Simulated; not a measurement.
# The (100) face of bcc Mo (8-atom slab): surface electronic structure, part 2 of 2

Wanted: the bands by layer, the work function or ionisation potential, and valence spectra of the (100) face of bcc Mo (8-atom slab).

DFT, PBEsol, plane-wave PAW, default files, scalar-relativistic.

So far: Set-up; Layer-resolved bands, DOS and potential.

## Step 2: Layer-resolved bands, DOS and potential (continued)

Regions along c: top from 15.1 to 21.3 Å, middle from 9.8 to 14.2 Å.

States with weight above 0.08 nearest the zero at M of the zone, within the window kept, -6.9 to 1.1 eV (levels that the program groups as degenerate share a row):

| E (eV) | weight, total | weight, top | weight, middle |
| --- | --- | --- | --- |
| -4.16 | 2.00 | 0.56 | 0.35 |
| -3.23 | 2.00 | 0.11 | 1.50 |
| -3.17 | 2.00 | 0.33 | 0.81 |
| -3.13 | 2.00 | 0.53 | 0.84 |
| -2.83 | 2.00 | 0.50 | 0.65 |
| -2.28 | 2.00 | 0.67 | 0.37 |
| -2.25 | 2.00 | 0.69 | 0.45 |
| -1.76 | 2.00 | 0.75 | 0.37 |
| -0.93 | 2.00 | 0.57 | 0.60 |
| 0.35 | 2.00 | 0.40 | 0.94 |

States with weight above 0.08 nearest the zero at Γ of the zone, within the window kept, -6.9 to 1.1 eV (levels that the program groups as degenerate share a row):

| E (eV) | weight, total | weight, top | weight, middle |
| --- | --- | --- | --- |
| -1.17 | 2.00 | 0.32 | 0.82 |
| -1.05 | 1.00 | 0.37 | 0.10 |
| -0.87 | 2.00 | 0.61 | 0.50 |
| -0.52 | 1.00 | 0.29 | 0.41 |
| -0.42 | 2.00 | 0.73 | 0.39 |
| -0.04 | 1.00 | 0.29 | 0.37 |
| -0.02 | 1.00 | 0.49 | 0.01 |
| -0.01 | 1.00 | 0.49 | 0.00 |
| 0.15 | 2.00 | 0.65 | 0.49 |
| 0.38 | 1.00 | 0.14 | 0.44 |

States with weight above 0.08 nearest the zero at X of the zone, within the window kept, -6.9 to 1.1 eV (levels that the program groups as degenerate share a row):

| E (eV) | weight, total | weight, top | weight, middle |
| --- | --- | --- | --- |
| -3.24 | 2.00 | 0.28 | 1.09 |
| -3.17 | 2.00 | 0.69 | 0.44 |
| -2.70 | 2.00 | 0.63 | 0.33 |
| -2.65 | 2.00 | 0.30 | 0.95 |
| -1.92 | 2.00 | 0.60 | 0.33 |
| -1.84 | 2.00 | 0.62 | 0.72 |
| -0.73 | 2.00 | 0.61 | 0.67 |
| -0.70 | 2.00 | 0.44 | 0.71 |
| 0.12 | 2.00 | 0.35 | 0.95 |
| 0.47 | 2.00 | 0.56 | 0.61 |

The largest force component on a free atom is 0.073 eV/Å, so the geometry isn't quite at rest for these settings. At the Fermi level the DOS is 7.03 states/eV a cell, and on the broadened curves Mo 4d holds 86 % of the total there.

## Step 3: Core holes

System of this step: Mo. The cell holds 32 atoms: 32 Mo. Its edges and angles: a = 6.294 Å, b = 6.294 Å, c = 24.014 Å, α = 90.0°, β = 90.0°, γ = 90.0°. It derives from Mo. How the cell was made: stoichiometric; both faces alike. Regions: L1, 4 atoms (4 Mo); L2, 4 atoms (4 Mo); L3, 4 atoms (4 Mo); mid, 8 atoms (8 Mo); rest, 12 atoms (12 Mo). Vacuum lies along c.

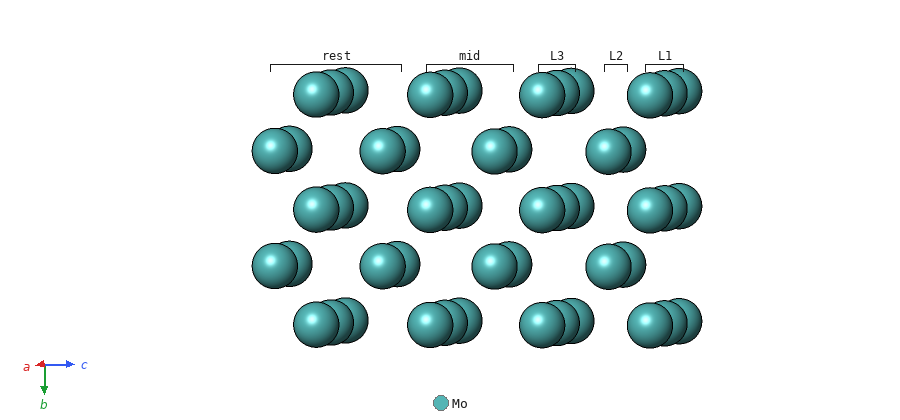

The cell of this step (molybdenum teal). Some periodic images of atoms are drawn too.

XPS shifts tell sites apart. Each chosen atom gets a core hole in a self-consistent pass of its own, in a cell repeated 2×2×1 to part the hole from its images.

File input.yaml:

```yaml
crystal:
  lattice:
    - [6.29366, 0.0, 0.0]
    - [0.0, 6.29366, 0.0]
    - [0.0, 0.0, 24.013905]
  atoms:
    - { symbol: Mo_h, position: [0.5, 0.5, 0.7195441911] }
    - { symbol: Mo, position: [0.5, 1.0, 0.7195441911] }
    - { symbol: Mo, position: [1.0, 0.5, 0.7195441911] }
    - { symbol: Mo, position: [1.0, 1.0, 0.7195441911] }
    - { symbol: Mo_h, position: [0.25, 0.25, 0.6636009088] }
    - { symbol: Mo, position: [0.25, 0.75, 0.6636009088] }
    - { symbol: Mo, position: [0.75, 0.25, 0.6636009088] }
    - { symbol: Mo, position: [0.75, 0.75, 0.6636009088] }
    - { symbol: Mo_h, position: [0.5, 0.5, 0.5957667952] }
    - { symbol: Mo, position: [0.5, 1.0, 0.5957667952] }
    - { symbol: Mo, position: [1.0, 0.5, 0.5957667952] }
    - { symbol: Mo, position: [1.0, 1.0, 0.5957667952] }
    - { symbol: Mo_h, position: [0.25, 0.25, 0.532760499] }
    - { symbol: Mo, position: [0.25, 0.75, 0.532760499] }
    - { symbol: Mo, position: [0.75, 0.25, 0.532760499] }
    - { symbol: Mo, position: [0.75, 0.75, 0.532760499] }
    - { symbol: Mo, position: [0.5, 0.5, 0.467239501] }
    - { symbol: Mo, position: [0.5, 1.0, 0.467239501] }
    - { symbol: Mo, position: [1.0, 0.5, 0.467239501] }
    - { symbol: Mo, position: [1.0, 1.0, 0.467239501] }
    - { symbol: Mo, position: [0.25, 0.25, 0.4042332048] }
    - { symbol: Mo, position: [0.25, 0.75, 0.4042332048] }
    - { symbol: Mo, position: [0.75, 0.25, 0.4042332048] }
    - { symbol: Mo, position: [0.75, 0.75, 0.4042332048] }
    - { symbol: Mo, position: [0.5, 0.5, 0.3363990912] }
    - { symbol: Mo, position: [0.5, 1.0, 0.3363990912] }
    - { symbol: Mo, position: [1.0, 0.5, 0.3363990912] }
    - { symbol: Mo, position: [1.0, 1.0, 0.3363990912] }
    - { symbol: Mo, position: [0.25, 0.25, 0.2804558089] }
    - { symbol: Mo, position: [0.25, 0.75, 0.2804558089] }
    - { symbol: Mo, position: [0.75, 0.25, 0.2804558089] }
    - { symbol: Mo, position: [0.75, 0.75, 0.2804558089] }
kpoints:
  mp_grid: { grid: [6, 6, 1] }
scf:
  occupations: { method: fermi_dirac, width: 0.05 }
  n_extra_bands: 8
hamiltonian:
  xc: pbesol
  pseudopotentials: { kind: paw }
output:
  forces: true
  write_potential: true
  volumetric_format: []
  core_levels:
    shells: { Mo_h: "3d" }
    counted_from: fermi_level
    add_spin: false
```

On the command line:

```sh
$ dft run input.yaml --threads 4 --pin off --max-ram 8192MiB --backend cpu --events-out ev --progress --plain --runs-dir out
```

Numbers of over 12 decimals in the logs are rounded to 6 here.

What it wrote:

```text
[...]
Crystal: 32 atoms, lattice volume = 951.195 Å³
Basis set: ecut = 420 eV, 18621 PW (Γ), exchange–correlation on 90×90×324 points (8 copies of the dense FFT grid, shifted against one another)
Bands: 232, of which v1, the nominal top of the filled ones, is band 224 counted from 1 (223 counted from 0)
Symmetry: 2 space group operations
[...]
k-points: 13 of 36 (time reversal used)
[...]
SCF iter   1: F=—  HF=-156701.689646 eV  |F-HF|=—  |Δ(HF+E_count)|=         —  Δρ=8.09e-3  dr2=1.74e0  ethr=1.77e-3  ⟨swp⟩=8.8  Hψ=15350  notcnv=0
[...]
SCF iter   9: F=-156701.536301 eV  HF=-156701.536301 eV  |F-HF|=1.27e-8  |Δ(HF+E_count)|=   3.52e-8  Δρ=1.20e-6  dr2=3.11e-8  ethr=2.23e-11  ⟨swp⟩=12.9  Hψ=26144  notcnv=0
SCF 1 converged in 9 iterations: F = -156701.536301 eV  dr2 = 3.11e-8
[...]
── core hole 1/4: 3d of Mo_h 0 ──
── 3d of Mo_h 0: 226.436 eV over the cell without the hole, in 12 iterations ──
── core hole 2/4: 3d of Mo_h 4 ──
── 3d of Mo_h 4: 226.985 eV over the cell without the hole, in 12 iterations ──
── core hole 3/4: 3d of Mo_h 8 ──
── 3d of Mo_h 8: 226.968 eV over the cell without the hole, in 12 iterations ──
── core hole 4/4: 3d of Mo_h 12 ──
── 3d of Mo_h 12: 226.984 eV over the cell without the hole, in 12 iterations ──
SCF converged after 9 iterations
Free energy (F): -156701.536301 eV
[...]
Internal energy: -156701.305613 eV  (E = F + TS)
E sigma→0 (E₀):  -156701.420957 eV
Entropy (-TS):   -0.230688 eV (-7.209 meV/atom)
Fermi energy:    9.142950 eV
[...]
--- Forces (eV/Å), atoms counted from 1 ---
  atom   1  Mo_h    -0.00000078    -0.00000078     0.06601582
  atom   2  Mo      -0.00000098     0.00000080     0.06602735
  atom   3  Mo       0.00000080    -0.00000098     0.06602735
  atom   4  Mo       0.00000102     0.00000102     0.06603952
  atom   5  Mo_h     0.00000624     0.00000624    -0.01102228
  atom   6  Mo       0.00000641    -0.00000618    -0.01102270
  atom   7  Mo      -0.00000618     0.00000641    -0.01102270
  atom   8  Mo      -0.00000638    -0.00000638    -0.01102221
  atom   9  Mo_h    -0.00000090    -0.00000090    -0.07266906
  atom  10  Mo      -0.00000105     0.00000095    -0.07267655
  atom  11  Mo       0.00000095    -0.00000105    -0.07267655
  atom  12  Mo       0.00000109     0.00000109    -0.07269172
  atom  13  Mo_h    -0.00000250    -0.00000250     0.32751836
  atom  14  Mo      -0.00000242     0.00000257     0.32751703
  atom  15  Mo       0.00000257    -0.00000242     0.32751703
  atom  16  Mo       0.00000248     0.00000248     0.32751661
  atom  17  Mo       0.00000013     0.00000013    -0.32751171
  atom  18  Mo       0.00000005    -0.00000007    -0.32752390
  atom  19  Mo      -0.00000007     0.00000005    -0.32752390
  atom  20  Mo      -0.00000000    -0.00000000    -0.32751374
  atom  21  Mo      -0.00000324    -0.00000324     0.07268190
  atom  22  Mo      -0.00000310     0.00000330     0.07268171
  atom  23  Mo       0.00000330    -0.00000310     0.07268171
  atom  24  Mo       0.00000316     0.00000316     0.07268162
  atom  25  Mo       0.00000019     0.00000019     0.01102988
  atom  26  Mo      -0.00000001    -0.00000019     0.01101773
  atom  27  Mo      -0.00000019    -0.00000001     0.01101773
  atom  28  Mo       0.00000000     0.00000000     0.01103522
  atom  29  Mo      -0.00000007    -0.00000007    -0.06603037
  atom  30  Mo       0.00000014     0.00000011    -0.06603024
  atom  31  Mo       0.00000011     0.00000014    -0.06603024
  atom  32  Mo      -0.00000009    -0.00000009    -0.06603014
  max |Σ_I F_I| component: 8.58e-6 eV/Å
--- Band table (eV; the first three rows and the last of 13) ---
  k-point 0: bands = [... 220 lower, 9.2579, 9.2579, 9.2579, 9.2905, 9.2905, 9.4899, 9.4899, 9.5249, ... 4 higher]
  k-point 1: bands = [... 220 lower, 9.0687, 9.1220, 9.1220, 9.2085, 9.2372, 9.3415, 9.5258, 9.5739, ... 4 higher]
  k-point 2: bands = [... 220 lower, 9.0857, 9.1419, 9.1978, 9.1978, 9.3446, 9.3446, 9.3941, 9.4764, ... 4 higher]
  k-point 12: bands = [... 220 lower, 8.8741, 8.8741, 8.8741, 8.8741, 8.8748, 8.8748, 8.8748, 8.8748, ... 4 higher]
--- Core levels from the Fermi level (as output.core_levels.counted_from types it; a hole's nearest image at 6.3 Å) ---
  the holes have no spin, as output.core_levels.add_spin types it
  atom         alike  shell      binding/eV   shift/eV difference/eV images/eV   SCF
  Mo_h 0           1     3d         226.436     +0.000       226.436         –    12
  Mo_h 4           1     3d         226.985     +0.548       226.985         –    12
  Mo_h 8           1     3d         226.968     +0.532       226.968         –    12
  Mo_h 12          1     3d         226.984     +0.547       226.984         –    12
  the dataset of Mo_h with a 3d hole: scattering error 0.005 eV; free atom: scalar-relativistic, large and small components
  the two lines of Mo_h's 3d: 3d3/2 +1.908 eV and 3d5/2 -1.272 eV off its levels, 2 : 3 in strength
```

Wall time 9 min (4 threads of Intel Xeon at 2.80GHz (Skylake/Cascade Lake), shared host); peak memory 5.4 GiB.

Numbers from this step:

| Quantity | Value |
| --- | --- |
| free energy | -156701.5363 eV |
| energy at zero smearing | -156701.4210 eV |
| smearing term TS | 0.2307 eV |
| symmetry operations | 2 |

Each level is the free energy with the hole less that without it. The electron goes to the Fermi level, so the difference is a binding energy from E_F. The hole's nearest image is 6.3 Å away, and the holes carry no spin, so absolute levels are rough.

| atom | region | shell | level (eV) | shift (eV) | j lines (eV) | doubts |
| --- | --- | --- | --- | --- | --- | --- |
| Mo1 | layer 1 | 3d | 226.44 | -0.55 | 228.34 / 225.16 | - |
| Mo5 | layer 2 | 3d | 226.98 | +0.00 | 228.89 / 225.71 | - |
| Mo9 | layer 3 | 3d | 226.97 | -0.02 | 228.88 / 225.70 | - |
| Mo13 | middle | 3d | 226.98 | +0.00 | 228.89 / 225.71 | - |

Levels of p, d and f shells are means over their two j lines, weighted by degeneracy; the splitting comes from the atom's own solve. Shifts count from the last listed atom of each element.

The intensity has structure finer than the step of the table below, so its rows give means over 0.5 eV, whole bins alone (the curve runs from 224 to 230 eV). Peaks (eV: height): 225.16: 33.5, 225.72: 100, 228.34: 22.3, 228.90: 66.6.

The Mo 3d lines of the listed atoms alone (other atoms of the cell aren't counted), as Gaussians 0.3 eV wide, no depth weighting. Intensity against Mo 3d level; means over each step:

| Mo 3d level (eV) | intensity (%) |
| --- | --- |
| 224.0 | 0 |
| 224.5 | 0.0137 |
| 225.0 | 16.0 |
| 225.5 | 46.0 |
| 226.0 | 23.7 |
| 226.5 | 7.7e-4 |
| 227.0 | 0 |
| 227.5 | 0 |
| 228.0 | 3.29 |
| 228.5 | 17.1 |
| 229.0 | 36.6 |
| 229.5 | 0.104 |
| 230.0 | 0 |

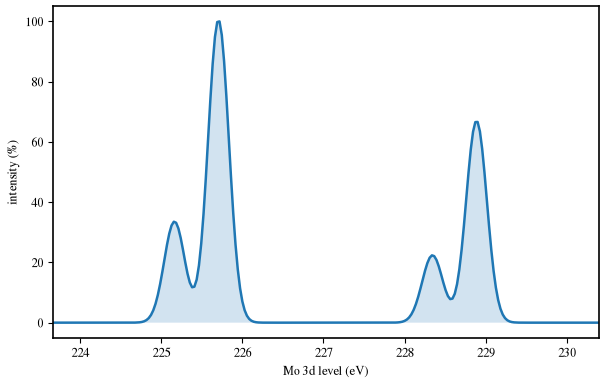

Intensity against Mo 3d level.

## Step 4: Outcome

| Property | Result |
| --- | --- |
| work function | 3.94 eV |
| states held at the top | -0.01 eV at Γ (49 % on each face); -0.02 eV at Γ (49 % on each face) |
| Mo 4d centre of the filled part above −10 eV, from the plotted curve, middle | -2.73 eV |
| Mo 4d centre of the filled part above −10 eV, from the plotted curve, layer 1 | -1.86 eV |
| Mo 4d centre of the filled part above −10 eV, from the plotted curve, layer 3 | -2.72 eV |
| Mo core shifts among the listed atoms, from the last listed one | -0.55 to +0.00 eV |

**Reading.** The Fermi level of the (100) face of bcc Mo (8-atom slab) lies 3.94 eV below the vacuum. 2 levels of weight over 0.3 between −3.0 and 1.1 eV at the labelled points keep to the outer layers (over 36 % in the top region, under 6 % in the middle), as surface states do (in so thin a slab a quantum-well level with a node in the middle can look the same); of these the nearest to the zero is at -0.01 eV (Γ). Core shifts: Mo -0.55 to +0.00 eV. Among the sites run, the most bound Mo 3d level is that of Mo5 (layer 2), tied with Mo13, bonded to 13 Mo; the least bound, 0.55 eV shallower, that of Mo1 (layer 1), bonded to 9 Mo. In the main run, from 1486.7 eV towards hard X-rays the Mo 5s share grows by 37 points, as its cross section falls more slowly with photon energy than those of the shells it gains on. Small or evenly spaced maxima in the DOS and spectra can be ripples of the k-mesh or the slab's few quantum-well levels. The slab's own atoms span 10.5 Å, so bulk bands appear as a few quantum-well levels, and states of the two faces can mix.

[Logs are printed without paths, hosts, clocks, repeated set-up lines and the standing remarks that a program may print on its own settings, such as how far it seeks lower states.]

[Hosts, paths, dates, database ids (printed as entryN), source tags and the programs' standing remarks are cut or masked in the printed files.]

[Maps of the electrostatic potential energy from the program leave out the sawtooth potential of an applied field or a dipole correction, so their vacuum need not be flat; work functions include it.]
